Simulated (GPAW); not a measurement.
# Local fields in the dielectric function of FeS2 (Pa-3)

Aim: the dielectric function of FeS2 (Pa-3), with and without local fields.

Main program and level: GPAW 26.7.0; PBE and many-body steps on it, plane waves.

## 1. Starting point

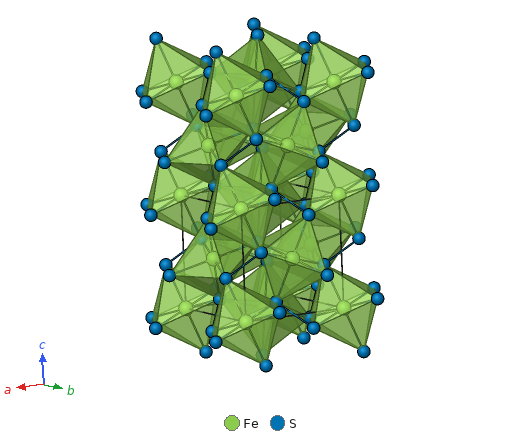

Start, viewed from a free direction; iron green, sulfur blue. 1×1×2 cells are drawn. Some periodic images of atoms are drawn too.

Structure file:

```cif
data_structure
_symmetry_space_group_name_H-M 'Pa-3'
_symmetry_Int_Tables_number 205
_cell_length_a 5.4178
_cell_length_b 5.4178
_cell_length_c 5.4178
_cell_angle_alpha 90.000
_cell_angle_beta 90.000
_cell_angle_gamma 90.000
_cell_volume 159.03
loop_
_atom_site_label
_atom_site_type_symbol
_atom_site_symmetry_multiplicity
_atom_site_Wyckoff_symbol
_atom_site_fract_x
_atom_site_fract_y
_atom_site_fract_z
_atom_site_occupancy
Fe1 Fe 4 a 0.00000 0.00000 0.00000 1
S1 S 8 c 0.38482 0.38482 0.38482 1
```

The cell and positions come from the Crystallography Open Database and are kept as given unless a step says otherwise.

## 2. Empty states on the mesh, 4×4×4 mesh, 211 bands

This step: GPAW 26.7.0; DFT, PBE, plane waves, PAW.

The sums over transitions need many empty states on a uniform mesh; this step solves for them.

Input file run.py:

```python
import json
import numpy as np
from gpaw.mpi import world
from gpaw import GPAW

calc = GPAW('gs.gpw').fixed_density(kpts={'size': (4, 4, 4), 'gamma': True},
    nbands=246,
    convergence={'bands': 211},
    txt='nscf.txt')
calc.write('full.gpw', mode='all')
res = {}
kpts = calc.get_ibz_k_points()
res['kpts'] = kpts
res['eigenvalues'] = [calc.get_eigenvalues(kpt=k) for k in range(len(kpts))]
res['n_electrons'] = calc.get_number_of_electrons()

if world.rank == 0:
    with open('result.json', 'w') as f:
        json.dump(res, f, default=lambda x: x.tolist())
```

Started as:

```sh
> mpirun -n 8 gpaw python run.py
```

Numbers of over 12 decimals in the logs are rounded to 6 here.

What it wrote:

```text
Diagonalizing LCAO Hamiltonian
Converting LCAO to pw mode
convergence criteria:
- Maximum integral of absolute [eigenst]ate change: 4e-08 eV^2 / valence electron
maximum number of iterations: 100

SCF iterations
|iter     |     time |      energy | eigst |  dens |
|iter:   1|  |             | +3.99 |       |
|iter:   2|  |             | +2.80 |       |
|iter:   3|  |             | +2.05 |       |
[...]
|iter:  17|  |             | -7.01 |       |
|iter:  18|  |             | -7.33 |       |
|iter:  19|  |             | -7.69c|       |
SCF steps: 19
  __  _  _
 | _ |_)|_||  |
 |__||  | ||/\| - 26.7.0

Input parameters:
  mode=PW(ecut=600.0),
  convergence={'bands': 211},
  gpts=array([32, 32, 32]),
  kpts=MonkhorstPack(size=(4, 4, 4), gamma=True),
  maxiter=100,
  nbands=246,
  occupations=Occupations(name='fermi-dirac', width=0.001, fixmagmom=False),
  parallel={},
  xc=XC(name='PBE')
# Writing to full.gpw (mode='all')
  [... matrices ...]

timing:  # [seconds]
  Total: 0.547  # ━━━━━━━━━━━━━━━━━━━━━━━━━━━━━━━━━━━━━━━━━━━━━━━━━━━━━━━━━━━
```

Run time: 2.1 min. Hardware: 8 MPI ranks of Intel Xeon Platinum 8259CL at 2.50GHz (Skylake/Cascade Lake), shared host; peak memory 2.8 GiB.

Numbers from this step:

- gap: 0.5985 eV
- k of the valence top: 0.25, 0.25, 0
- k of the conduction bottom: 0, 0, 0
- least direct gap: 0.6297 eV
- k points computed: 14
- lowest point of the top converged band, above the valence top: 46.35 eV

On this mesh the gap is 0.599 eV.

## 3. RPA response

The response function is computed on a frequency grid, with local fields up to the given cutoff.

This step: linear response, RPA, on PBE, plane waves, PAW.

Input file run.py:

```python
import json
import numpy as np
from gpaw.mpi import world
from gpaw.response.df import DielectricFunction

df = DielectricFunction('full.gpw',
    ecut=50,
    nbands=211,
    eta=0.2,
    frequencies={'type': 'nonlinear', 'domega0': 0.05, 'omega2': 10.0},
    intraband=False,
    txt='df.txt')
res = {'optical': {}, 'eels': []}
for d in 'x':
    y0, y = df.get_dielectric_function(direction=d, xc='RPA', filename=None)
    res['optical'][d] = [y0.real, y0.imag, y.real, y.imag]
res['w'] = df.get_frequencies()
for q_c in [[0.25, 0, 0], [0.5, 0, 0], [0.75, 0, 0], [1.25, 0, 0]]:
    res['eels'].append(df.get_eels_spectrum(q_c=q_c, xc='RPA', filename=None))

if world.rank == 0:
    with open('result.json', 'w') as f:
        json.dump(res, f, default=lambda x: x.tolist())
```

Started as:

```sh
> mpirun -n 8 gpaw python run.py
```

What it wrote:

```text
Using integrator: PointIntegrator
NonLinearFrequencyDescriptor(from 0.000 to 64.948 eV, 353 points)
Nonperiodic BCs:  [False False False]
Using integrator: PointIntegrator
NonLinearFrequencyDescriptor(from 0.000 to 64.948 eV, 353 points)
Nonperiodic BCs:  [False False False]

Calculating chi0 body with:
    Ground state adapter containing:
    Number of spins: 1
    Number of kpoints: 64
    Number of irreducible kpoints: 14
    Number of completely occupied states: 40
    Number of partially occupied states: 40
    Occupied states memory: 20.0 M / cpu

    Linear response parametrization:
    q_c: [0.0, 0.0, 0.0]
    Number of frequency points: 353
    Planewave cutoff: 50.0
    Number of bands: 211
    Number of planewaves: 123
    Broadening (eta): 0.2
    comm.size: 8
    kncomm.size: 8
    blockcomm.size: 1

    Memory estimate of potentially large arrays:
        chi0_wGG: 81.490128 M / cpu
Integrating chi0 body.

Symmetries of q_c:
    Direct symmetries (Uq -> q): 6
    Indirect symmetries (TUq -> q): 0
In total 6 allowed symmetries.

  [... matrices ...]
14 groups of equivalent kpoints. 78.125% reduction.

Integral kind: spectral function

Calculating chi0 optical extensions with:
    Ground state adapter containing:
    Number of spins: 1
    Number of kpoints: 64
    Number of irreducible kpoints: 14
    Number of completely occupied states: 40
    Number of partially occupied states: 40
    Occupied states memory: 20.0 M / cpu

    Linear response parametrization:
    Number of frequency points: 353
    Planewave cutoff: 50.0
    Number of bands: 211
    Number of planewaves: 123
    Broadening (eta): 0.2
Integrating chi0 head and wings.

Symmetries of q_c:
    Direct symmetries (Uq -> q): 6
    Indirect symmetries (TUq -> q): 0
In total 6 allowed symmetries.

  [... matrices ...]
14 groups of equivalent kpoints. 78.125% reduction.

Integral kind: spectral function wings

Calculating chi0 body with:
    Ground state adapter containing:
    Number of spins: 1
    Number of kpoints: 64
    Number of irreducible kpoints: 14
    Number of completely occupied states: 40
    Number of partially occupied states: 40
    Occupied states memory: 20.0 M / cpu

    Linear response parametrization:
    q_c: [0.25, 0.0, 0.0]
    Number of frequency points: 353
    Planewave cutoff: 50.0
    Number of bands: 211
    Number of planewaves: 126
    Broadening (eta): 0.2
    comm.size: 8
    kncomm.size: 8
    blockcomm.size: 1

    Memory estimate of potentially large arrays:
        chi0_wGG: 85.513733 M / cpu
Integrating chi0 body.

Symmetries of q_c:
    Direct symmetries (Uq -> q): 1
    Indirect symmetries (TUq -> q): 0
In total 1 allowed symmetries.

  [... matrices ...]
64 groups of equivalent kpoints. 0.0% reduction.

Integral kind: spectral function

[... 3 further calls ...]
```

Run time: 2.1 min. Hardware: 8 MPI ranks; peak memory 5 GiB; 17 min of CPU time.

Numbers from this step:

* ε at zero frequency: 18.45
* the same without local fields: 18.67

The static value is 18.45.

The ε₂ has structure finer than the step of the table below, so its rows give means over 2 eV, whole bins alone (the curve runs from 0 to 39.8 eV). Peaks (eV: height): xx, no local fields 2.2: 22.4; xx, local fields 2.2: 22.6.

RPA, broadening 0.2 eV. Table of ε₂ by photon energy; means over each step:

| photon energy (eV) | xx, no local fields | xx, local fields |
| --- | --- | --- |
| 2 | 14.4 | 14.5 |
| 4 | 12.0 | 12.2 |
| 6 | 7.52 | 7.01 |
| 8 | 5.69 | 5.01 |
| 10 | 5.97 | 5.16 |
| 12 | 3.26 | 2.93 |
| 14 | 2.09 | 1.87 |
| 16 | 1.25 | 1.25 |
| 18 | 0.734 | 0.867 |
| 20 | 0.446 | 0.668 |
| 22 | 0.325 | 0.506 |
| 24 | 0.257 | 0.412 |
| 26 | 0.451 | 0.396 |
| 28 | 1.29 | 0.763 |
| 30 | 0.448 | 0.705 |
| 32 | 0.278 | 0.652 |
| 34 | 0.163 | 0.341 |
| 36 | 0.0771 | 0.0973 |
| 38 | 0.0761 | 0.0709 |

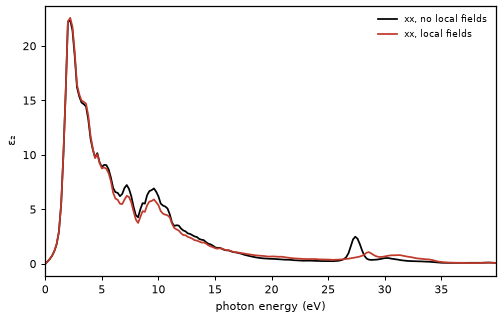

ε₂, plotted against photon energy.

The loss function, xx has structure finer than the step of the table below, so its rows give means over 2.5 eV, whole bins alone (the curve runs from 0 to 39.8 eV). Peaks (eV: height): 22.00: 1.98, 34.80: 3.56.

Optical limit, local fields. The loss function, xx by energy loss; means over each step:

| energy loss (eV) | loss function, xx |
| --- | --- |
| 2.5 | 0.0398 |
| 5.0 | 0.113 |
| 7.5 | 0.193 |
| 10.0 | 0.189 |
| 12.5 | 0.305 |
| 15.0 | 0.497 |
| 17.5 | 0.877 |
| 20.0 | 1.46 |
| 22.5 | 1.83 |
| 25.0 | 1.16 |
| 27.5 | 0.659 |
| 30.0 | 1.06 |
| 32.5 | 1.70 |
| 35.0 | 2.28 |
| 37.5 | 0.401 |

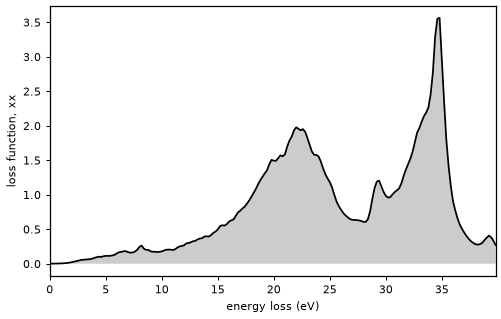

Loss function, xx against energy loss.

RPA, local fields; q along the first reciprocal vector. -Im 1/eps(q) against energy loss; read off at these points:

| energy loss (eV) | q = 0.290 1/A | q = 0.580 1/A | q = 0.870 1/A | q = 1.450 1/A |
| --- | --- | --- | --- | --- |
| 0.00 | 0 | 0 | 0 | 0 |
| 2.50 | 0.0358 | 0.0321 | 0.0302 | 0.0227 |
| 5.00 | 0.0986 | 0.0786 | 0.0622 | 0.0488 |
| 7.50 | 0.160 | 0.144 | 0.120 | 0.105 |
| 10.00 | 0.164 | 0.175 | 0.204 | 0.163 |
| 12.50 | 0.257 | 0.249 | 0.232 | 0.206 |
| 15.00 | 0.377 | 0.365 | 0.352 | 0.321 |
| 17.50 | 0.634 | 0.595 | 0.540 | 0.407 |
| 20.00 | 1.11 | 0.961 | 0.787 | 0.481 |
| 22.50 | 1.76 | 1.45 | 1.10 | 0.641 |
| 25.00 | 2.76 | 2.28 | 1.65 | 0.877 |
| 25.40 | 2.85 | 2.42 | 1.77 | 0.909 |
| 26.20 | 2.54 | 2.26 | 1.88 | 0.963 |
| 27.50 | 1.61 | 1.70 | 1.76 | 1.04 |
| 30.00 | 1.12 | 1.37 | 1.57 | 1.13 |
| 32.50 | 0.978 | 1.09 | 1.16 | 1.07 |
| 34.60 | 0.751 | 0.766 | 0.959 | 1.28 |
| 35.00 | 0.665 | 0.699 | 0.892 | 1.23 |
| 37.50 | 0.383 | 0.446 | 0.581 | 0.890 |

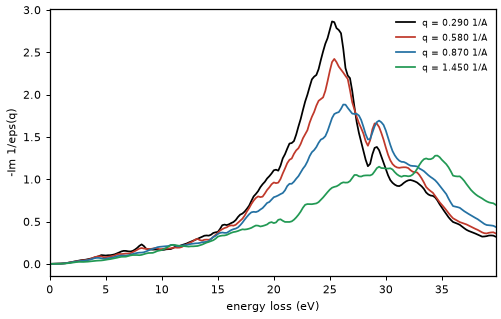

-Im 1/eps(q) against energy loss.

## 4. ALDA response

This step: linear response, ALDA, on PBE, plane waves, PAW.

Edit run.py of step 3 so:

```diff
@@ -14,7 +14,7 @@
 for d in 'x':
-    y0, y = df.get_dielectric_function(direction=d, xc='RPA', filename=None)
+    y0, y = df.get_dielectric_function(direction=d, xc='ALDA', filename=None)
     res['optical'][d] = [y0.real, y0.imag, y.real, y.imag]
 res['w'] = df.get_frequencies()
-for q_c in [[0.25, 0, 0], [0.5, 0, 0], [0.75, 0, 0], [1.25, 0, 0]]:
-    res['eels'].append(df.get_eels_spectrum(q_c=q_c, xc='RPA', filename=None))
+for q_c in [[0.75, 0, 0]]:
+    res['eels'].append(df.get_eels_spectrum(q_c=q_c, xc='ALDA', filename=None))
```

Started as:

```sh
> mpirun -n 8 gpaw python run.py
```

What it wrote:

```text
Using integrator: PointIntegrator
NonLinearFrequencyDescriptor(from 0.000 to 64.948 eV, 353 points)
Nonperiodic BCs:  [False False False]
Using integrator: PointIntegrator
NonLinearFrequencyDescriptor(from 0.000 to 64.948 eV, 353 points)
Nonperiodic BCs:  [False False False]

Calculating chi0 body with:
    Ground state adapter containing:
    Number of spins: 1
    Number of kpoints: 64
    Number of irreducible kpoints: 14
    Number of completely occupied states: 40
    Number of partially occupied states: 40
    Occupied states memory: 20.0 M / cpu

    Linear response parametrization:
    q_c: [0.0, 0.0, 0.0]
    Number of frequency points: 353
    Planewave cutoff: 50.0
    Number of bands: 211
    Number of planewaves: 123
    Broadening (eta): 0.2
    comm.size: 8
    kncomm.size: 8
    blockcomm.size: 1

    Memory estimate of potentially large arrays:
        chi0_wGG: 81.490128 M / cpu
Integrating chi0 body.

Symmetries of q_c:
    Direct symmetries (Uq -> q): 6
    Indirect symmetries (TUq -> q): 0
In total 6 allowed symmetries.

  [... matrices ...]
14 groups of equivalent kpoints. 78.125% reduction.

Integral kind: spectral function

Calculating chi0 optical extensions with:
    Ground state adapter containing:
    Number of spins: 1
    Number of kpoints: 64
    Number of irreducible kpoints: 14
    Number of completely occupied states: 40
    Number of partially occupied states: 40
    Occupied states memory: 20.0 M / cpu

    Linear response parametrization:
    Number of frequency points: 353
    Planewave cutoff: 50.0
    Number of bands: 211
    Number of planewaves: 123
    Broadening (eta): 0.2
Integrating chi0 head and wings.

Symmetries of q_c:
    Direct symmetries (Uq -> q): 6
    Indirect symmetries (TUq -> q): 0
[...]
RSHE of atom 1
      (l,m)   max weight  avg weight  included
[...]
In total: 0.999994 of the surface norm square is covered on average
      In total: 0.999994 of the surface norm square could be covered on average

    RSHE of atom 2
      (l,m)   max weight  avg weight  included
[...]
[... further lines of this kind ...]
      In total: 0.999994 of the surface norm square is covered on average
      In total: 0.999994 of the surface norm square could be covered on average

[...]
(4,-2)  0.00024345  0.00003904  yes
      (4,-1)  0.00074387  0.00011622  yes
[...]
[... further lines of this kind ...]
[...]
[... matrices ...]

Calculating chi0 body with:
    Ground state adapter containing:
    Number of spins: 1
    Number of kpoints: 64
    Number of irreducible kpoints: 14
    Number of completely occupied states: 40
    Number of partially occupied states: 40
    Occupied states memory: 20.0 M / cpu

    Linear response parametrization:
    q_c: [0.75, 0.0, 0.0]
    Number of frequency points: 353
    Planewave cutoff: 50.0
    Number of bands: 211
    Number of planewaves: 126
    Broadening (eta): 0.2
    comm.size: 8
    kncomm.size: 8
    blockcomm.size: 1

    Memory estimate of potentially large arrays:
        chi0_wGG: 85.513733 M / cpu
Integrating chi0 body.

Symmetries of q_c:
    Direct symmetries (Uq -> q): 1
    Indirect symmetries (TUq -> q): 0
In total 1 allowed symmetries.

  [... matrices ...]
64 groups of equivalent kpoints. 0.0% reduction.

Integral kind: spectral function

Calculating ALDA kernel
Calculating f(G)
    Calculating PAW corrections

[...]
RSHE of atom 10
      (l,m)   max weight  avg weight  included
      In total: 0.999998 of the surface norm square is covered on average
      In total: 0.999998 of the surface norm square could be covered on average

    RSHE of atom 11
      (l,m)   max weight  avg weight  included
      In total: 0.999998 of the surface norm square is covered on average
      In total: 0.999998 of the surface norm square could be covered on average
```

Run time: 65 s. Hardware: 8 MPI ranks; peak memory 4.9 GiB.

Numbers from this step:

```yaml
eps_at_zero_frequency: 18.54
the_same_without_local_fields: 18.67
```

The static value is 18.54.

## 5. RPA response, local-field cutoff (4×4×4 mesh, 211 bands, screening to 15 eV, broadening 0.2 eV)

This step: linear response, RPA, on PBE, plane waves, PAW.

Edit run.py of step 4 so:

```diff
@@ -6,3 +6,3 @@
 df = DielectricFunction('full.gpw',
-    ecut=50,
+    ecut=15,
     nbands=211,
@@ -14,3 +14,3 @@
 for d in 'x':
-    y0, y = df.get_dielectric_function(direction=d, xc='ALDA', filename=None)
+    y0, y = df.get_dielectric_function(direction=d, xc='RPA', filename=None)
     res['optical'][d] = [y0.real, y0.imag, y.real, y.imag]
@@ -18,3 +18,3 @@
 for q_c in [[0.75, 0, 0]]:
-    res['eels'].append(df.get_eels_spectrum(q_c=q_c, xc='ALDA', filename=None))
+    res['eels'].append(df.get_eels_spectrum(q_c=q_c, xc='RPA', filename=None))
```

Started as:

```sh
> mpirun -n 8 gpaw python run.py
```

What it wrote:

```text
Using integrator: PointIntegrator
NonLinearFrequencyDescriptor(from 0.000 to 64.948 eV, 353 points)
Nonperiodic BCs:  [False False False]
Using integrator: PointIntegrator
NonLinearFrequencyDescriptor(from 0.000 to 64.948 eV, 353 points)
Nonperiodic BCs:  [False False False]

Calculating chi0 body with:
    Ground state adapter containing:
    Number of spins: 1
    Number of kpoints: 64
    Number of irreducible kpoints: 14
    Number of completely occupied states: 40
    Number of partially occupied states: 40
    Occupied states memory: 20.0 M / cpu

    Linear response parametrization:
    q_c: [0.0, 0.0, 0.0]
    Number of frequency points: 353
    Planewave cutoff: 15.0
    Number of bands: 211
    Number of planewaves: 19
    Broadening (eta): 0.2
    comm.size: 8
    kncomm.size: 8
    blockcomm.size: 1

    Memory estimate of potentially large arrays:
        chi0_wGG: 1.944473 M / cpu
Integrating chi0 body.

Symmetries of q_c:
    Direct symmetries (Uq -> q): 6
    Indirect symmetries (TUq -> q): 0
In total 6 allowed symmetries.

  [... matrices ...]
14 groups of equivalent kpoints. 78.125% reduction.

Integral kind: spectral function

Calculating chi0 optical extensions with:
    Ground state adapter containing:
    Number of spins: 1
    Number of kpoints: 64
    Number of irreducible kpoints: 14
    Number of completely occupied states: 40
    Number of partially occupied states: 40
    Occupied states memory: 20.0 M / cpu

    Linear response parametrization:
    Number of frequency points: 353
    Planewave cutoff: 15.0
    Number of bands: 211
    Number of planewaves: 19
    Broadening (eta): 0.2
Integrating chi0 head and wings.

Symmetries of q_c:
    Direct symmetries (Uq -> q): 6
    Indirect symmetries (TUq -> q): 0
In total 6 allowed symmetries.

  [... matrices ...]
14 groups of equivalent kpoints. 78.125% reduction.

Integral kind: spectral function wings

Calculating chi0 body with:
    Ground state adapter containing:
    Number of spins: 1
    Number of kpoints: 64
    Number of irreducible kpoints: 14
    Number of completely occupied states: 40
    Number of partially occupied states: 40
    Occupied states memory: 20.0 M / cpu

    Linear response parametrization:
    q_c: [0.75, 0.0, 0.0]
    Number of frequency points: 353
    Planewave cutoff: 15.0
    Number of bands: 211
    Number of planewaves: 23
    Broadening (eta): 0.2
    comm.size: 8
    kncomm.size: 8
    blockcomm.size: 1

    Memory estimate of potentially large arrays:
        chi0_wGG: 2.849380 M / cpu
Integrating chi0 body.

Symmetries of q_c:
    Direct symmetries (Uq -> q): 1
    Indirect symmetries (TUq -> q): 0
In total 1 allowed symmetries.

  [... matrices ...]
64 groups of equivalent kpoints. 0.0% reduction.

Integral kind: spectral function
```

It took 49 s on 8 MPI ranks; peak memory 3.4 GiB.

This step gave:

* ε at zero frequency: 18.67
* the same without local fields: 18.67

The static value is 18.67.

The ε₂ has structure finer than the step of the table below, so its rows give means over 2.5 eV, whole bins alone (the curve runs from 0 to 39.8 eV). Peaks (eV: height): xx, no local fields 2.20: 22.4; xx, local fields 2.20: 22.4, 9.60: 6.90.

RPA, broadening 0.2 eV. Table of ε₂ by photon energy; means over each step:

| photon energy (eV) | xx, no local fields | xx, local fields |
| --- | --- | --- |
| 2.5 | 15.6 | 15.6 |
| 5.0 | 9.33 | 9.40 |
| 7.5 | 5.91 | 5.63 |
| 10.0 | 5.77 | 5.86 |
| 12.5 | 2.93 | 3.02 |
| 15.0 | 1.62 | 1.62 |
| 17.5 | 0.858 | 0.833 |
| 20.0 | 0.449 | 0.449 |
| 22.5 | 0.306 | 0.304 |
| 25.0 | 0.253 | 0.252 |
| 27.5 | 1.23 | 1.23 |
| 30.0 | 0.432 | 0.432 |
| 32.5 | 0.246 | 0.245 |
| 35.0 | 0.109 | 0.109 |
| 37.5 | 0.0730 | 0.0730 |

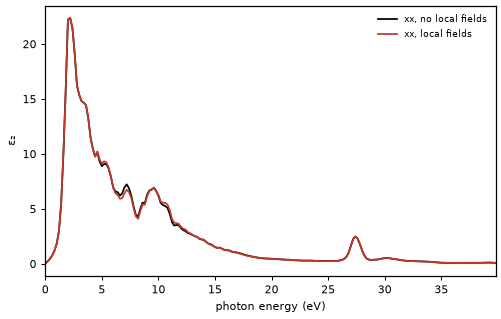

ε₂, plotted against photon energy.

(Part 1 of 2 ends here.)

[Paths, hosts, dates, memory and timing lines, banners, echoed tables and standing remarks are left out of the program output.]

[Logs are printed without paths, hosts, clocks, repeated set-up lines and the standing remarks that a program may print on its own settings, such as how far it seeks lower states.]

[Runs of the session that timed out or met a known fault of the program may be left out.]

[Hosts, paths, dates, database ids (printed as entryN), source tags and the programs' standing remarks are cut or masked in the printed files.]
